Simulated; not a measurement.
# C2H3NS: single points with varied inputs

How do the results and run time of C2H3NS respond when the settings are drawn wide?

Method: the settings change from run to run; program: unnamed code, Gaussian basis.

## Step 1: The molecule

The structure was relaxed beforehand with PBE0-D4 in a triple-zeta def2 set.

SMILES `C1=NCS1`, 7 atoms, charge 0, spin multiplicity 1.

Atoms are counted from 1 here; the program's logs count them from 0.

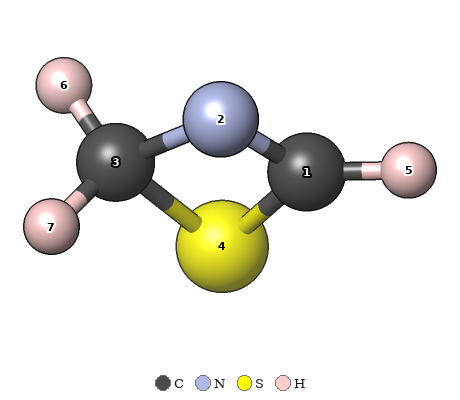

The structure; carbon dark grey, nitrogen light blue, sulfur yellow, hydrogen pink; atoms are numbered from 1 in the order of the file.

## Step 2: B2GP-PLYP/def2-mTZVPP

The input, in.yaml:

```yaml
crystal:
  periodic: [false, false, false]
  atoms:
    - {symbol: C, position_ang: [-0.997297, 0.377698, -0.401056]}
    - {symbol: N, position_ang: [-0.005420, 0.969694, 0.146518]}
    - {symbol: C, position_ang: [0.794261, -0.230788, 0.314789]}
    - {symbol: S, position_ang: [-0.507368, -1.301882, -0.451689]}
    - {symbol: H, position_ang: [-1.924303, 0.824895, -0.749808]}
    - {symbol: H, position_ang: [0.982064, -0.485788, 1.358038]}
    - {symbol: H, position_ang: [1.719165, -0.221929, -0.262392]}
basis:
  gaussian: {orbitals: def2-mTZVPP}
hamiltonian: {xc: {name: B2GP-PLYP}}
output: {forces: true}
```

Run with:

```bash
$ dft run in.yaml --threads 2 --pin off --events-out ev --progress --plain --max-ram 4352MiB
```

Output:

```text
Functional definition: B2GP-PLYP
  name "B2GP-PLYP"
  cite "Karton, Tarnopolsky, Lamère, Schatz & Martin, J. Phys. Chem. A 112, 12868 (2008) doi:10.1021/jp801805p"
  cite "Becke, Phys. Rev. A 38, 3098 (1988) doi:10.1103/PhysRevA.38.3098"
  cite "Lee, Yang & Parr, Phys. Rev. B 37, 785 (1988) doi:10.1103/PhysRevB.37.785"
  parameter a = 0.65
  parameter c = 0.36
  exchange = (1 - a)*b88_x + a*exact_x
  correlation = (1 - c)*lyp_c + c*(mp2_os + mp2_ss)
955 factors; integrals over basis functions are off by at most 1.0e-3 eV
mean field evaluation 1: about -14427.9482 eV, gradient 4.1e1 eV
mean field evaluation 2: about -14427.9918 eV, gradient 4.0e1 eV
mean field evaluation 4: about -14431.6432 eV, gradient 4.2e0 eV
mean field evaluation 8: about -14431.7059 eV, gradient 5.4e-1 eV
mean field evaluation 16: about -14431.7076 eV, gradient 4.1e-4 eV
mean field -14431.70756319 eV, -530.3554707846 hartree, gradient 1.4e-6 eV, S^2 0.000000; 0 other end points of the search recorded, 0 dependent functions left out
8 core orbitals not correlated: weight in the atoms' cores, before any rotation towards them, 1.000 or more for the frozen orbitals, at most 0.000 for the correlated occupied ones
reference -14431.70765726 eV, -530.3554742416 hartree; 11, 11 occupied and 85, 85 virtual orbitals, 955 factors
second order -19.25136220 eV of doubles, -0.00000000 eV of singles
the calculation of the forces begins
Total energy: -14438.63814765 eV, -530.6101650659 hartree
Atom 0 at    -0.997297     0.377698    -0.401056 Å, force    -0.587921     0.378091    -0.205435 eV/Å
Atom 1 at    -0.005420     0.969694     0.146518 Å, force     0.149166     0.378363     0.129422 eV/Å
Atom 2 at     0.794261    -0.230788     0.314789 Å, force     0.663452    -0.046967     0.294047 eV/Å
Atom 3 at    -0.507368    -1.301882    -0.451689 Å, force    -0.217189    -0.730594    -0.217813 eV/Å
Atom 4 at    -1.924303     0.824895    -0.749808 Å, force     0.145664    -0.074454     0.053888 eV/Å
Atom 5 at     0.982064    -0.485788     1.358038 Å, force    -0.035295     0.062570    -0.117825 eV/Å
Atom 6 at     1.719165    -0.221929    -0.262392 Å, force    -0.117877     0.032989     0.063717 eV/Å
Dipole moment:     0.023130    -0.185900    -0.019735 e Å
```

Wall time 4.8 s (2 threads of Arm Neoverse V2, shared host).

Largest force 0.793 eV/Å, dipole 0.90 D.

## Step 3: CAM-B3LYP/pcseg-2

Set apart from the defaults: D3(BJ) dispersion, relativity set to scalar.

Changes to in.yaml since step 2:

```diff
@@ -11,4 +11,4 @@
 basis:
-  gaussian: {orbitals: def2-mTZVPP}
-hamiltonian: {xc: {name: B2GP-PLYP}}
+  gaussian: {orbitals: pcseg-2}
+hamiltonian: {xc: {name: CAM-B3LYP}, dispersion: d3bj, pseudopotentials: {relativity: scalar}}
 output: {forces: true}
```

Launched as before.

Output:

```text
Functional definition: CAM-B3LYP
  name "CAM-B3LYP"
  cite "Yanai, Tew & Handy, Chem. Phys. Lett. 393, 51 (2004) doi:10.1016/j.cplett.2004.06.011"
  cite "Iikura, Tsuneda, Yanai & Hirao, J. Chem. Phys. 115, 3540 (2001) doi:10.1063/1.1383587"
  cite "Becke, Phys. Rev. A 38, 3098 (1988) doi:10.1103/PhysRevA.38.3098"
  cite "Lee, Yang & Parr, Phys. Rev. B 37, 785 (1988) doi:10.1103/PhysRevB.37.785"
  cite "Vosko, Wilk & Nusair, Can. J. Phys. 58, 1200 (1980) doi:10.1139/p80-159"
  parameter alpha = 0.19
  parameter beta = 0.46
  parameter omega = 0.33/bohr
  parameter ac = 0.81
  # Exact exchange under (alpha + beta erf(omega r))/r, Becke's under what is left of 1/r.
  exchange = (1 - alpha - beta)*b88_x + beta*b88_x_sr(omega) + alpha*exact_x + beta*exact_x_lr(omega)
  correlation = (1 - ac)*vwn5_c + ac*lyp_c
883 factors; their error is unknown
225 factors; integrals over basis functions are off by at most 1.6e-5 eV
mean field evaluation 1: about -14468.4853 eV, gradient 5.5e1 eV
mean field evaluation 2: about -14460.2825 eV, gradient 8.0e1 eV
mean field evaluation 4: about -14475.0746 eV, gradient 5.8e0 eV
mean field evaluation 8: about -14475.1456 eV, gradient 1.3e-1 eV
mean field evaluation 16: about -14475.1689 eV, gradient 5.7e-4 eV
mean field -14475.16893578 eV, -531.9526467680 hartree, gradient 3.1e-5 eV, S^2 0.000000; 0 other end points of the search recorded, 0 dependent functions left out
the calculation of the forces begins
reference -14475.16905477 eV, -531.9526511408 hartree; 19, 19 occupied and 147, 147 virtual orbitals, 883 factors
Total energy: -14475.27928661 eV, -531.9567020861 hartree
Relativity: scalar
Atom 0 at    -0.997297     0.377698    -0.401056 Å, force     0.019001     0.322973     0.061669 eV/Å
Atom 1 at    -0.005420     0.969694     0.146518 Å, force    -0.356012    -0.238605    -0.200837 eV/Å
Atom 2 at     0.794261    -0.230788     0.314789 Å, force     0.344515    -0.134812     0.134672 eV/Å
Atom 3 at    -0.507368    -1.301882    -0.451689 Å, force    -0.010243     0.005433    -0.003836 eV/Å
Atom 4 at    -1.924303     0.824895    -0.749808 Å, force     0.116415    -0.031111     0.047640 eV/Å
Atom 5 at     0.982064    -0.485788     1.358038 Å, force    -0.007467     0.055743    -0.128186 eV/Å
Atom 6 at     1.719165    -0.221929    -0.262392 Å, force    -0.106208     0.020379     0.088878 eV/Å
Dipole moment:     0.015429    -0.203025    -0.026026 e Å
```

It took 3.2 s on 2 threads of Arm Neoverse V2, shared host; peak memory 0.35 GiB.

Largest force 0.473 eV/Å, dipole 0.99 D.

## Step 4: PBE0/cc-pVDZ

This run has finite nuclei.

Changes to in.yaml since step 3:

```diff
@@ -11,4 +11,4 @@
 basis:
-  gaussian: {orbitals: pcseg-2}
-hamiltonian: {xc: {name: CAM-B3LYP}, dispersion: d3bj, pseudopotentials: {relativity: scalar}}
+  gaussian: {orbitals: cc-pVDZ, nuclear_model: gaussian}
+hamiltonian: {xc: {name: PBE0}}
 output: {forces: true}
```

Same command.

Output:

```text
Functional definition: PBE0
  name "PBE0"
  cite "Adamo & Barone, J. Chem. Phys. 110, 6158 (1999) doi:10.1063/1.478522"
  cite "Perdew, Burke & Ernzerhof, Phys. Rev. Lett. 77, 3865 (1996) doi:10.1103/PhysRevLett.77.3865"
  parent pbe
  parameter a = 0.25
  parameter kappa = 0.804
  parameter beta = 0.06672455060314922
  exchange = (1 - a)*pbe_x(kappa = kappa, mu = beta*pi^2/3) + a*exact_x
  correlation = pbe_c(beta = beta)
721 factors; integrals over basis functions are off by at most 1.0e-3 eV
mean field evaluation 1: about -14433.8437 eV, gradient 4.5e1 eV
mean field evaluation 2: about -14423.1760 eV, gradient 7.9e1 eV
mean field evaluation 4: about -14438.6980 eV, gradient 6.8e0 eV
mean field evaluation 8: about -14439.0404 eV, gradient 2.4e-1 eV
mean field evaluation 16: about -14439.0406 eV, gradient 5.9e-5 eV
mean field -14439.04057998 eV, -530.6249541810 hartree, gradient 5.9e-5 eV, S^2 0.000000; 0 other end points of the search recorded, 0 dependent functions left out
the calculation of the forces begins
reference -14439.04060089 eV, -530.6249549495 hartree; 19, 19 occupied and 56, 56 virtual orbitals, 721 factors
Total energy: -14439.04060089 eV, -530.6249549495 hartree
Atom 0 at    -0.997297     0.377698    -0.401056 Å, force    -0.030381    -0.015752    -0.016004 eV/Å
Atom 1 at    -0.005420     0.969694     0.146518 Å, force     0.305124     0.432093     0.209115 eV/Å
Atom 2 at     0.794261    -0.230788     0.314789 Å, force    -0.236588     0.160680    -0.081549 eV/Å
Atom 3 at    -0.507368    -1.301882    -0.451689 Å, force    -0.095337    -0.636985    -0.147141 eV/Å
Atom 4 at    -1.924303     0.824895    -0.749808 Å, force    -0.289206     0.135323    -0.109718 eV/Å
Atom 5 at     0.982064    -0.485788     1.358038 Å, force     0.066763    -0.075768     0.306621 eV/Å
Atom 6 at     1.719165    -0.221929    -0.262392 Å, force     0.279624     0.000409    -0.161323 eV/Å
Dipole moment:     0.034903    -0.155366    -0.009407 e Å
```

It took 1.2 s on 2 threads of Arm Neoverse V2, shared host.

Largest force 0.661 eV/Å, dipole 0.77 D.

## Step 5: B2PLYP/def2-mTZVP

This run has density fitting with cc-pVTZ-jkfit, relativity set to none, high accuracy.

Changes to in.yaml since step 4:

```diff
@@ -11,4 +11,4 @@
 basis:
-  gaussian: {orbitals: cc-pVDZ, nuclear_model: gaussian}
-hamiltonian: {xc: {name: PBE0}}
-output: {forces: true}
+  gaussian: {orbitals: def2-mTZVP, fitting: {mean_field: cc-pVTZ-jkfit}}
+hamiltonian: {xc: {name: B2PLYP}, pseudopotentials: {relativity: none}}
+accuracy: high
```

Launched as before.

Output:

```text
Functional definition: B2PLYP
  name "B2PLYP"
  cite "Grimme, J. Chem. Phys. 124, 034108 (2006) doi:10.1063/1.2148954"
  cite "Becke, Phys. Rev. A 38, 3098 (1988) doi:10.1103/PhysRevA.38.3098"
  cite "Lee, Yang & Parr, Phys. Rev. B 37, 785 (1988) doi:10.1103/PhysRevB.37.785"
  parameter a = 0.53
  parameter c = 0.27
  exchange = (1 - a)*b88_x + a*exact_x
  correlation = (1 - c)*lyp_c + c*(mp2_os + mp2_ss)
448 factors; integrals over basis functions are off by at most 1.6e-1 eV
mean field evaluation 1: about -14430.3407 eV, gradient 4.6e1 eV
mean field evaluation 2: about -14430.3416 eV, gradient 4.6e1 eV
mean field evaluation 4: about -14435.0249 eV, gradient 5.8e0 eV
mean field evaluation 8: about -14435.1154 eV, gradient 7.8e-2 eV
mean field evaluation 16: about -14435.1154 eV, gradient 1.8e-5 eV
mean field -14435.11537939 eV, -530.4807057201 hartree, gradient 3.0e-8 eV, S^2 0.000000; 0 other end points of the search recorded, 0 dependent functions left out
8 core orbitals not correlated: weight in the atoms' cores, before any rotation towards them, 1.000 or more for the frozen orbitals, at most 0.000 for the correlated occupied ones
reference -14435.11540226 eV, -530.4807065603 hartree; 11, 11 occupied and 69, 69 virtual orbitals, 448 factors
second order -19.32049093 eV of doubles, -0.00000000 eV of singles
Total energy: -14440.33193481 eV, -530.6724105956 hartree
```

It took 2.9 s on 2 threads of Arm Neoverse V2, shared host.

## Step 6: B2PLYP/ANO-RCC-VTZP

Changes to in.yaml since step 5:

```diff
@@ -11,4 +11,4 @@
 basis:
-  gaussian: {orbitals: def2-mTZVP, fitting: {mean_field: cc-pVTZ-jkfit}}
-hamiltonian: {xc: {name: B2PLYP}, pseudopotentials: {relativity: none}}
-accuracy: high
+  gaussian: {orbitals: ANO-RCC-VTZP}
+hamiltonian: {xc: {name: B2PLYP}}
+output: {forces: true}
```

Launched as before.

Output:

```text
Functional definition: B2PLYP
  name "B2PLYP"
  cite "Grimme, J. Chem. Phys. 124, 034108 (2006) doi:10.1063/1.2148954"
  cite "Becke, Phys. Rev. A 38, 3098 (1988) doi:10.1103/PhysRevA.38.3098"
  cite "Lee, Yang & Parr, Phys. Rev. B 37, 785 (1988) doi:10.1103/PhysRevB.37.785"
  parameter a = 0.53
  parameter c = 0.27
  exchange = (1 - a)*b88_x + a*exact_x
  correlation = (1 - c)*lyp_c + c*(mp2_os + mp2_ss)
987 factors; integrals over basis functions are off by at most 1.1e-3 eV
mean field evaluation 1: about -14462.2617 eV, gradient 4.5e1 eV
mean field evaluation 2: about -14462.7694 eV, gradient 4.4e1 eV
mean field evaluation 4: about -14467.1857 eV, gradient 5.9e0 eV
mean field evaluation 8: about -14467.2862 eV, gradient 7.2e-1 eV
mean field evaluation 16: about -14467.2883 eV, gradient 5.4e-4 eV
mean field -14467.28831614 eV, -531.6630393379 hartree, gradient 7.1e-6 eV, S^2 0.000000; 0 other end points of the search recorded, 0 dependent functions left out
8 core orbitals not correlated: weight in the atoms' cores, before any rotation towards them, 1.000 or more for the frozen orbitals, at most 0.000 for the correlated occupied ones
reference -14467.28848418 eV, -531.6630455132 hartree; 11, 11 occupied and 147, 147 virtual orbitals, 987 factors
second order -23.48707568 eV of doubles, -0.00000000 eV of singles
the calculation of the forces begins
Total energy: -14473.62999461 eV, -531.8960917232 hartree
Relativity: scalar
Atom 0 at    -0.997297     0.377698    -0.401056 Å, force    -0.587247     0.121045    -0.246988 eV/Å
Atom 1 at    -0.005420     0.969694     0.146518 Å, force     0.215260     0.437026     0.169039 eV/Å
Atom 2 at     0.794261    -0.230788     0.314789 Å, force     0.532165    -0.097287     0.226133 eV/Å
Atom 3 at    -0.507368    -1.301882    -0.451689 Å, force    -0.152553    -0.440167    -0.141120 eV/Å
Atom 4 at    -1.924303     0.824895    -0.749808 Å, force     0.123342    -0.065862     0.045136 eV/Å
Atom 5 at     0.982064    -0.485788     1.358038 Å, force    -0.024275     0.037384    -0.116693 eV/Å
Atom 6 at     1.719165    -0.221929    -0.262392 Å, force    -0.106692     0.007862     0.064493 eV/Å
Dipole moment:     0.021792    -0.184040    -0.020041 e Å
```

It took 20 s on 2 threads of Arm Neoverse V2, shared host; peak memory 0.58 GiB.

Largest force 0.648 eV/Å, dipole 0.90 D.

[end of part 1 of 2]
